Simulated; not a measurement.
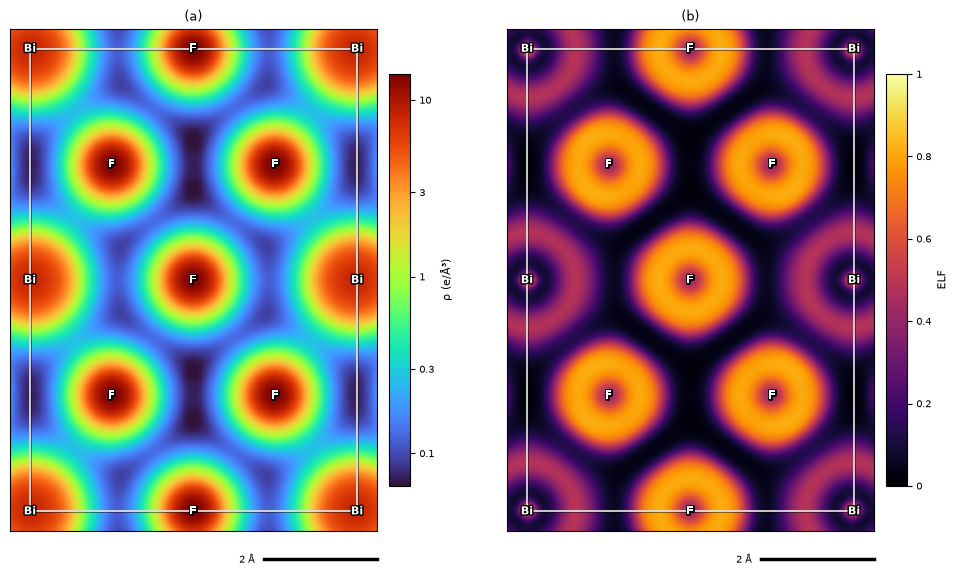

Figure 1: BiF3. (a) valence electron density; (b) ELF on the (011) plane of the conventional cell.

Space group Fm-3m.

Computed with an electronic-structure code, DFT PBE, plane waves, PAW.

### Interpret the plot.

The plane passes through Bi and F nuclei. Bi–F (2.50 Å): the density is about 0.29 e/Å³ at the midpoint; the ELF is about 0.15 at the midpoint: no localised pair shows between them. Between the atoms the lowest density in this plane is 0.07 e/Å³.

### Does the calculation give a band gap?

It is gapped, with a Kohn–Sham gap of 4.5 eV on the k-point mesh, an upper bound to the gap of this method.

Timing: the run behind this (4 atoms in its input) took 0.57 s of wall time on one thread of Intel Xeon 6975P-C (Granite Rapids). The host was shared with other jobs. The program was a development build.
